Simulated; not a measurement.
# Collinear magnetic orders of EuAg2

Aim: find out whether EuAg2 carries moments, and which collinear order costs least.

Calculated with an electronic-structure code; PBEsol with U = 6 eV on Eu f; plane-wave spin-polarised DFT, collinear, default PAW files, self-consistent single point.

## Step 1: Starting point

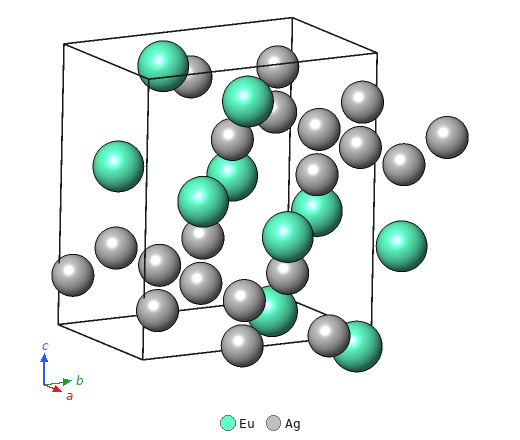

The cell as given, slightly off an axis (europium green, silver light grey). 2×1×1 cells are drawn. This picture shows the conventional cell, with its axes. Some periodic images of atoms are drawn too.

Coordinates:

```cif
data_structure
_symmetry_space_group_name_H-M 'P 1'
_symmetry_Int_Tables_number 1
_cell_length_a 6.0651
_cell_length_b 6.0651
_cell_length_c 6.0651
_cell_angle_alpha 133.534
_cell_angle_beta 103.208
_cell_angle_gamma 94.745
_cell_volume 148.08
loop_
_atom_site_label
_atom_site_type_symbol
_atom_site_fract_x
_atom_site_fract_y
_atom_site_fract_z
_atom_site_occupancy
Eu1 Eu 0.79000 0.54000 0.25000 1
Eu2 Eu 0.21000 0.46000 0.75000 1
Ag3 Ag 0.23000 0.17000 0.06000 1
Ag4 Ag 0.61000 0.17000 0.44000 1
Ag5 Ag 0.77000 0.83000 0.94000 1
Ag6 Ag 0.39000 0.83000 0.56000 1
```

## Step 2: Run 1 (ferro ++)

The first start has every moment pointing the same way.

Input file input.yaml:

```yaml
crystal:
  lattice:
    - [-2.3925, 3.767, 4.1075]
    - [2.3925, -3.767, 4.1075]
    - [2.3925, 3.767, -4.1075]
  atoms:
    - { symbol: Eu, position: [0.79, 0.54, 0.25], spin: 7.0 }
    - { symbol: Eu, position: [0.21, 0.46, 0.75], spin: 7.0 }
    - { symbol: Ag, position: [0.23, 0.17, 0.06] }
    - { symbol: Ag, position: [0.61, 0.17, 0.44] }
    - { symbol: Ag, position: [0.77, 0.83, 0.94] }
    - { symbol: Ag, position: [0.39, 0.83, 0.56] }
magnetization:
  spin_polarized: true
kpoints:
  mp_grid: { grid: [8, 8, 8] }
hamiltonian:
  xc: pbesol
  hubbard:
    sites: [{ species: Eu, l: f, u_eff: 6.0 }]
    projectors: ortho-atomic
scf:
  occupations: { method: fermi_dirac, width: 0.05 }
checkpoint:
  write: ground.run
  compress: false
  write_wavefunctions: false
  write_every: 100000
```

Launch:

```
dft run input.yaml --threads 4 --pin off --max-ram 8192MiB --backend cpu --events-out ev --progress --plain --runs-dir out
```

Numbers of over 12 decimals in the logs are rounded to 6 here.

Log:

```text
Engine: dft, aarch64-unknown-linux-gnu
Pseudopotentials: kind: paw
Pseudopotential: Eu, paw, valence charge 17, recommended cutoff 420 eV (normal), Eu.paw
Pseudopotential: Ag, paw, valence charge 19, recommended cutoff 420 eV (normal), Ag.paw
Functional definition: PBEsol
  exchange = pbesol_x
  correlation = pbesol_c
Crystal: 6 atoms, lattice volume = 148.076 Å³
Basis set: ecut = 420 eV, 2879 PW (Γ)
Bands: 75, of which v1, the nominal top of the filled ones, is band 55 counted from 1 (54 counted from 0)
Symmetry: 8 space group operations
Space group: Imma (ITA 74), of the structure as read, at distance tolerance 5.3e-5 Å
Magnetic group: BNS 74.554 (UNI 652), of the structure as read, at distance tolerance 5.3e-5 Å
k-points: 95 of 512
Non-local potential: Eu, projectors of the file, l = 0: 3, l = 1: 2, l = 2: 2, l = 3: 3
Non-local potential: Ag, projectors of the file, l = 0: 3, l = 1: 2, l = 2: 2, l = 3: 1
PAW form: soft (Blöchl's): semilocal exchange-correlation on the pseudo side does not see the compensation charge
PAW frozen core: Eu, regenerated for the run's functional, and the local potential with it (the file was generated under x = pbe(κ = 0.804, μ = 0.219515), c = pbe(β = 0.066725))
PAW frozen core: Ag, regenerated for the run's functional, and the local potential with it (the file was generated under x = pbe(κ = 0.804, μ = 0.219515), c = pbe(β = 0.066725))
PAW one-centre angular grid: Eu, 590 points (default); XC on 64 Gauss nodes
PAW one-centre angular grid: Ag, 590 points (default); XC on 64 Gauss nodes
Initial density: superposition of atomic densities (chi_scale 0.1, normalization cell)
Initial wavefunctions: pseudopotential atomic-orbital guess
Functional: x = pbesol(κ = 0.804, μ = 0.123457), c = pbesol(β = 0.046)
SCF iter   1: F=—  HF=-47417.822098 eV  |F-HF|=—  |Δ(HF+E_count)|=         —  Δρ=6.48e-2 (↑6.48e-2 ↓4.59e-2)  dr2=1.65e1  dr2_m=1.17e0  M=14.208 μB ∫|m|=14.316 μB  β_m=0.30  ethr=3.10e-3  ⟨swp⟩=4.9  Hψ=44489  notcnv=0  defer=374
preconditioner: auto → Kerker (q_TF=auto, 2.596 Å⁻¹)  [metal: Δε(μ)=0.002 eV  Ē_g=10.128 eV  σ=0.050 eV  W_gap=0.01  n_scr=40 (ndim 8)  ℏωp=26.3 eV  f_vac=0.000  D(μ)=3.37/eV (n_scr^D=16)]
spin=Collinear: Kerker preconditioning applied to the charge; magnetization (m = ρ↑ − ρ↓) channel mixes plain (no charge-response kernel on spin).
SCF iter   2: F=—  HF=-47417.126608 eV  |F-HF|=—  |Δ(HF+E_count)|=   6.95e-1  Δρ=3.59e-2 (↑3.59e-2 ↓2.37e-2)  dr2=4.23e0  dr2_m=4.83e-1  M=14.189 μB ∫|m|=14.281 μB  β_m=0.43  ethr=3.10e-3  ⟨swp⟩=2.9  Hψ=28438  notcnv=0
SCF iter   3: F=—  HF=-47418.456275 eV  |F-HF|=—  |Δ(HF+E_count)|=    1.33e0  Δρ=1.60e-2 (↑1.60e-2 ↓8.75e-3)  dr2=7.81e-1  dr2_m=7.93e-2  M=14.252 μB ∫|m|=14.344 μB  β_m=0.68  ethr=3.10e-3  ⟨swp⟩=3.4  Hψ=33021  notcnv=0  defer=1
SCF iter   4: F=—  HF=-47418.795070 eV  |F-HF|=—  |Δ(HF+E_count)|=   3.39e-1  Δρ=5.36e-3 (↑5.36e-3 ↓3.00e-3)  dr2=4.96e-2  dr2_m=1.14e-2  M=14.272 μB ∫|m|=14.356 μB  β_m=0.70  ethr=7.10e-4  ⟨swp⟩=4.0  Hψ=39008  notcnv=0  defer=2
SCF iter   5: F=—  HF=-47418.849876 eV  |F-HF|=—  |Δ(HF+E_count)|=   5.48e-2  Δρ=1.63e-3 (↑1.63e-3 ↓1.49e-3)  dr2=1.54e-2  dr2_m=6.11e-4  M=14.253 μB ∫|m|=14.337 μB  β_m=0.84  ethr=4.51e-5  ⟨swp⟩=3.1  Hψ=25157  notcnv=0
SCF iter   6: F=—  HF=-47418.865719 eV  |F-HF|=—  |Δ(HF+E_count)|=   1.58e-2  Δρ=1.34e-3 (↑1.34e-3 ↓7.72e-4)  dr2=5.82e-3  dr2_m=3.34e-4  M=14.244 μB ∫|m|=14.327 μB  β_m=0.80  ethr=1.40e-5  ⟨swp⟩=2.8  Hψ=27171  notcnv=0
SCF iter   7: F=—  HF=-47418.864484 eV  |F-HF|=—  |Δ(HF+E_count)|=   1.23e-3  Δρ=3.04e-4 (↑3.04e-4 ↓1.93e-4)  dr2=4.83e-4  dr2_m=1.10e-5  M=14.241 μB ∫|m|=14.325 μB  β_m=0.90  ethr=5.29e-6  ⟨swp⟩=2.3  Hψ=24749  notcnv=0
SCF iter   8: F=—  HF=-47418.864464 eV  |F-HF|=—  |Δ(HF+E_count)|=   2.04e-5  Δρ=2.12e-4 (↑2.12e-4 ↓7.54e-5)  dr2=1.04e-4  dr2_m=1.21e-5  M=14.243 μB ∫|m|=14.328 μB  β_m=0.95  ethr=4.40e-7  ⟨swp⟩=2.1  Hψ=25306  notcnv=0
Initial density: handed on by an earlier stage of this run
iter 1 solved again at ethr=1.00e-7 eV; its pass at ethr=9.09e-7 eV (dr2=1.10e-4 eV) is discarded
SCF iter   1: F=—  HF=-47418.864483 eV  |F-HF|=—  |Δ(HF+E_count)|=         —  Δρ=1.41e-4 (↑1.41e-4 ↓7.51e-5)  dr2=8.21e-5  dr2_m=4.20e-6  M=14.243 μB ∫|m|=14.327 μB  ethr=1.00e-7  ⟨swp⟩=2.9  Hψ=95899  notcnv=0
iteration 1: the SCF starts in the orbital order of the open f shells that the search before it chose, by its bands or by converging an SCF in each of two, with that order's moments; no other order was found more than 0.2 meV higher (one found slightly lower counts as degenerate)
preconditioner: auto → Kerker (q_TF=auto, 2.596 Å⁻¹)  [metal: Δε(μ)=0.012 eV  Ē_g=11.302 eV  σ=0.050 eV  W_gap=0.06  n_scr=40 (ndim 8)  ℏωp=26.3 eV  f_vac=0.000  D(μ)=2.24/eV (n_scr^D=14)]
spin=Collinear: Kerker preconditioning applied to the charge; magnetization (m = ρ↑ − ρ↓) channel mixes plain (no charge-response kernel on spin).
SCF iter   2: F=—  HF=-47418.864571 eV  |F-HF|=—  |Δ(HF+E_count)|=   8.82e-5  Δρ=2.33e-4 (↑2.33e-4 ↓1.67e-4)  dr2=3.86e-4  dr2_m=6.28e-6  M=14.242 μB ∫|m|=14.327 μB  β_m=0.30  ethr=7.47e-8  ⟨swp⟩=2.5  Hψ=25092  notcnv=0
SCF iter   3: F=—  HF=-47418.864511 eV  |F-HF|=—  |Δ(HF+E_count)|=   5.98e-5  Δρ=1.07e-4 (↑1.07e-4 ↓8.66e-5)  dr2=1.72e-4  dr2_m=5.84e-7  M=14.243 μB ∫|m|=14.327 μB  β_m=0.42  ethr=7.47e-8  ⟨swp⟩=2.2  Hψ=21105  notcnv=0
SCF iter   4: F=—  HF=-47418.864481 eV  |F-HF|=—  |Δ(HF+E_count)|=   3.03e-5  Δρ=3.78e-5 (↑3.78e-5 ↓3.55e-5)  dr2=4.52e-5  dr2_m=5.46e-9  M=14.243 μB ∫|m|=14.327 μB  β_m=0.56  ethr=7.47e-8  ⟨swp⟩=2.0  Hψ=19710  notcnv=0
SCF iter   5: F=—  HF=-47418.864472 eV  |F-HF|=—  |Δ(HF+E_count)|=   9.17e-6  Δρ=2.21e-5 (↑2.21e-5 ↓1.61e-5)  dr2=7.52e-6  dr2_m=8.38e-8  M=14.243 μB ∫|m|=14.327 μB  β_m=0.60  ethr=4.11e-8  ⟨swp⟩=1.9  Hψ=15758  notcnv=0
SCF iter   6: F=—  HF=-47418.864470 eV  |F-HF|=—  |Δ(HF+E_count)|=   1.65e-6  Δρ=9.56e-6 (↑9.56e-6 ↓9.04e-6)  dr2=7.11e-7  dr2_m=9.35e-9  M=14.243 μB ∫|m|=14.327 μB  β_m=0.77  ethr=6.84e-9  ⟨swp⟩=2.1  Hψ=20404  notcnv=0
SCF iter   7: F=-47418.864470 eV  HF=-47418.864470 eV  |F-HF|=1.30e-8  |Δ(HF+E_count)|=   1.40e-7  Δρ=3.04e-6 (↑3.04e-6 ↓3.00e-6)  dr2=7.30e-8  dr2_m=8.66e-10  M=14.243 μB ∫|m|=14.327 μB  ethr=9.09e-11  ⟨swp⟩=2.5  Hψ=45911  notcnv=0
SCF 1 converged in 7 iterations: F = -47418.864470 eV  dr2 = 7.30e-8
  greatest PAW one-centre occupation: 1.001 electrons in one spin orbital (limit 2), on the Ag atom at site 4 (counted from 0), in its partial waves of l = 0
SCF converged after 15 iterations (8 of them in the search for the orbital order of the open f shells)
Magnetization: 14.2428 μB (62.1214 up, 47.8786 down)
Absolute magnetization: 14.3272 μB (∫|ρ↑−ρ↓|, with the PAW one-centre terms)
Spin contamination: 0.0206 ħ² per cell (⟨S²⟩ above its minimum at these occupations)
Per-site moments (μB) at R_I (Å): [(6.941197, 1.352426), (6.941197, 1.352426), (-0.00815445, 1.126035), (-0.00815445, 1.126035), (-0.00815445, 1.126035), (-0.00815445, 1.126035)]
Free energy (F): -47418.864470 eV
Harris-Foulkes:  -47418.864470 eV  (|F-HF|=1.30e-8)
Internal energy: -47418.845991 eV  (E = F + TS)
E sigma→0 (E₀):  -47418.855230 eV
Entropy (-TS):   -0.018479 eV (-3.080 meV/atom)
Fermi energy:    12.986349 eV
--- Per-component energies (eV) ---
  E_band       = -1250.413093
  E_kinetic    = 2808.014424
  E_local      = -15050.110424  (includes V_loc(G=0)·N_el)
  E_nonlocal   = 1297.738027
  E_hartree    = 6589.501007
  E_xc         = -1082.960448
  E_vxc        = -1337.438605  (∫ρ·V_xc dr)
  E_hubbard    = 0.290081  (on-site DFT+U / exact-exchange correction)
  E_vhub       = -41.201668  (the Hubbard potential's part of the band-sum identity)
  E_paw        = -27921.974749  (= ΣΔE_a)
  E_vpaw       = -2106.434922  (= ΣTr[D̂ρ^β])
  E_aug_tail   = 0.001152  (compensation charges beyond the density's cutoff)
  E_ewald      = -14061.809680
  E_core_change = 2.464618  (= ΣΔE_core)
  E_smearing   = -0.018479  (= −TS)
  E_closure    = 0.000000  (closes the sum)
  Σ components = -47418.864470   (vs F -47418.864470, Δ=0.00e0)
Occupation matrices written to <dir>
```

It took 70 s on 4 threads of Arm Neoverse V2, shared host; peak memory 1.8 GiB; 4.4 min of CPU time.

In the SCF lines HF is the Harris–Foulkes energy and dr2 the Hartree energy of the density residual, in eV; the loop may stop once dr2 is under the threshold and the program's other checks hold. Hψ counts applications of the Hamiltonian.

Site moment by atom:

| atom | site moment (μB) |
| --- | --- |
| Eu1 | 6.94 |
| Eu2 | 6.94 |
| Ag3 | -0.01 |
| Ag4 | -0.01 |
| Ag5 | -0.01 |
| Ag6 | -0.01 |

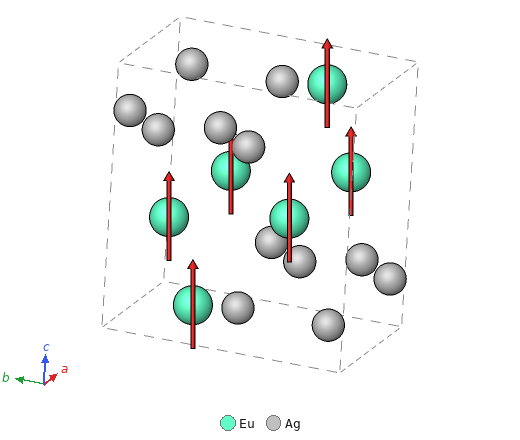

Site moment as arrows, the longest 6.94 μB. Up and down stand for the sign. Arrows give size and sign along the axis of quantisation, drawn up and down the page. Some periodic images of atoms are drawn too.

The run ends ferromagnetic, with moments up to 6.94 μB.

## Step 3: Run 2 (antiferro +−)

Now an order with opposed moments, at the same cutoff and smearing.

input.yaml: that of step 2 with these lines changed.

```diff
@@ -7,3 +7,3 @@
     - { symbol: Eu, position: [0.79, 0.54, 0.25], spin: 7.0 }
-    - { symbol: Eu, position: [0.21, 0.46, 0.75], spin: 7.0 }
+    - { symbol: Eu, position: [0.21, 0.46, 0.75], spin: -7.0 }
     - { symbol: Ag, position: [0.23, 0.17, 0.06] }
```

Log:

```text
[...]
Crystal: 6 atoms, lattice volume = 148.076 Å³
Basis set: ecut = 420 eV, 2879 PW (Γ)
Bands: 75, of which v1, the nominal top of the filled ones, is band 55 counted from 1 (54 counted from 0)
Symmetry: 4 space group operations
[...]
k-points: 95 of 512 (time reversal used)
[...]
Starting magnetic order: antiferromagnet; an inversion exchanges its spin sublattices: spin-degenerate at every k-point
[...]
SCF iter   1: F=—  HF=-47417.814029 eV  |F-HF|=—  |Δ(HF+E_count)|=         —  Δρ=5.61e-2 (↑5.61e-2 ↓5.61e-2)  dr2=1.64e1  dr2_m=1.17e0  M=-0.000 μB ∫|m|=14.171 μB  β_m=0.30  ethr=3.10e-3  ⟨swp⟩=4.8  Hψ=43219  notcnv=0  defer=741
[...]
SCF iter   8: F=-47418.862214 eV  HF=-47418.862214 eV  |F-HF|=2.27e-8  |Δ(HF+E_count)|=   1.51e-8  Δρ=2.41e-6 (↑2.41e-6 ↓2.08e-6)  dr2=2.09e-8  dr2_m=2.57e-9  M=-0.000 μB ∫|m|=14.266 μB  ethr=9.09e-11  ⟨swp⟩=3.6  Hψ=35988  notcnv=0
SCF 1 converged in 8 iterations: F = -47418.862214 eV  dr2 = 2.09e-8
[...]
SCF converged after 16 iterations (8 of them in the search for the orbital order of the open f shells)
Magnetization: -0.0000 μB (55.0000 up, 55.0000 down)
Absolute magnetization: 14.2723 μB (∫|ρ↑−ρ↓|, with the PAW one-centre terms)
[...]
Per-site moments (μB) at R_I (Å): [(6.939876, 1.352426), (-6.939891, 1.352426), (-0.000993158, 1.126035), (-0.000993158, 1.126035), (0.000994108, 1.126035), (0.000994108, 1.126035)]
Free energy (F): -47418.862214 eV
[...]
Internal energy: -47418.847951 eV  (E = F + TS)
E sigma→0 (E₀):  -47418.855082 eV
Entropy (-TS):   -0.014263 eV (-2.377 meV/atom)
Fermi energy:    12.987639 eV
[...]
Occupation matrices written to <dir>
```

It took 1.8 min on 4 threads; peak memory 2 GiB.

Site moment by atom:

| atom | site moment (μB) |
| --- | --- |
| Eu1 | 6.94 |
| Eu2 | -6.94 |
| Ag3 | 0.00 |
| Ag4 | 0.00 |
| Ag5 | 0.00 |
| Ag6 | 0.00 |

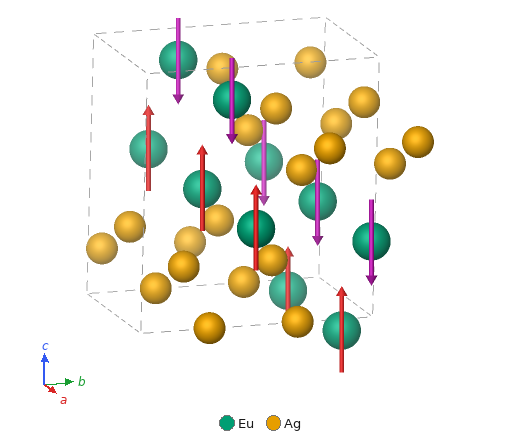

Site moment as arrows, the longest 6.94 μB. Up and down stand for the sign. Arrows give size and sign along the axis of quantisation, drawn up and down the page. The two directions have two colours. 2×1×1 conventional cells are drawn. Some periodic images of atoms are drawn too.

The run ends antiferromagnetic, with moments up to 6.94 μB, 0.376 meV an atom above the first run in free energy.

## Step 4: Order 3, typed as antiferro q=(0,1/2,0) +−+−

Wavevectors q are in fractions of the reciprocal vectors of the first cell as typed.

This order needs a doubled cell of 12 atoms.

input.yaml, the sections that differ from step 3:

```yaml
crystal:
  lattice:
    - [-2.3925, 3.767, 4.1075]
    - [4.785, -7.534, 8.215]
    - [2.3925, 3.767, -4.1075]
  atoms:
    - { symbol: Eu, position: [0.79, 0.27, 0.25], spin: 7.0 }
    - { symbol: Eu, position: [0.79, 0.77, 0.25], spin: -7.0 }
    - { symbol: Eu, position: [0.21, 0.23, 0.75], spin: 7.0 }
    - { symbol: Eu, position: [0.21, 0.73, 0.75], spin: -7.0 }
    - { symbol: Ag, position: [0.23, 0.085, 0.06] }
    - { symbol: Ag, position: [0.23, 0.585, 0.06] }
    - { symbol: Ag, position: [0.61, 0.085, 0.44] }
    - { symbol: Ag, position: [0.61, 0.585, 0.44] }
    - { symbol: Ag, position: [0.77, 0.415, 0.94] }
    - { symbol: Ag, position: [0.77, 0.915, 0.94] }
    - { symbol: Ag, position: [0.39, 0.415, 0.56] }
    - { symbol: Ag, position: [0.39, 0.915, 0.56] }
kpoints:
  mp_grid: { grid: [8, 4, 8] }
# magnetization, hamiltonian, scf, checkpoint: as in step 3
```

Log:

```text
Engine: dft, aarch64-unknown-linux-gnu
Pseudopotentials: kind: paw
Pseudopotential: Eu, paw, valence charge 17, recommended cutoff 420 eV (normal), Eu.paw
Pseudopotential: Ag, paw, valence charge 19, recommended cutoff 420 eV (normal), Ag.paw
Functional definition: PBEsol
  exchange = pbesol_x
  correlation = pbesol_c
Crystal: 12 atoms, lattice volume = 296.152 Å³
Basis set: ecut = 420 eV, 5783 PW (Γ)
Bands: 149, of which v1, the nominal top of the filled ones, is band 110 counted from 1 (109 counted from 0)
Symmetry: 4 space group operations
[...]
SCF iter   2: F=—  HF=-94837.741485 eV  |F-HF|=—  |Δ(HF+E_count)|=         —  Δρ=5.74e-4 (↑5.74e-4 ↓5.64e-4)  dr2=3.78e-3  dr2_m=2.54e-4  M=0.000 μB ∫|m|=28.698 μB  β_m=0.30  ethr=3.93e-7  ⟨swp⟩=4.3  Hψ=48767  notcnv=0  defer=8
Mixer restart at iter 2: flushing history
SCF iter   3: F=—  HF=-94837.740395 eV  |F-HF|=—  |Δ(HF+E_count)|=   1.09e-3  Δρ=2.33e-4 (↑2.33e-4 ↓2.30e-4)  dr2=1.28e-3  dr2_m=1.98e-5  M=0.000 μB ∫|m|=28.696 μB  β_m=0.37  ethr=3.93e-7  ⟨swp⟩=2.7  Hψ=41701  notcnv=0
Error: SIGTERM received: cancelled by the caller after 3 completed SCF iterations
```

Run time: 4.9 min. Hardware: 4 threads; peak memory 5 GiB.

The run was cut off at its time limit.

The program's message: “Error: SIGTERM received: cancelled by the caller after 3 completed SCF iterations”

(Continued in part 2 of 2.)

[Logs and program files are shortened in this print: banners, set-up blocks, solver, clock and traceback lines can be left out without a mark of their own.]

[Logs are printed without paths, hosts, clocks, repeated set-up lines and the standing remarks that a program may print on its own settings, such as how far it seeks lower states.]

[Hosts, paths, dates, database ids (printed as entryN), source tags and the programs' standing remarks are cut or masked in the printed files.]

[Where a cell is said to come from a database of computed structures, the database is the Materials Project.]
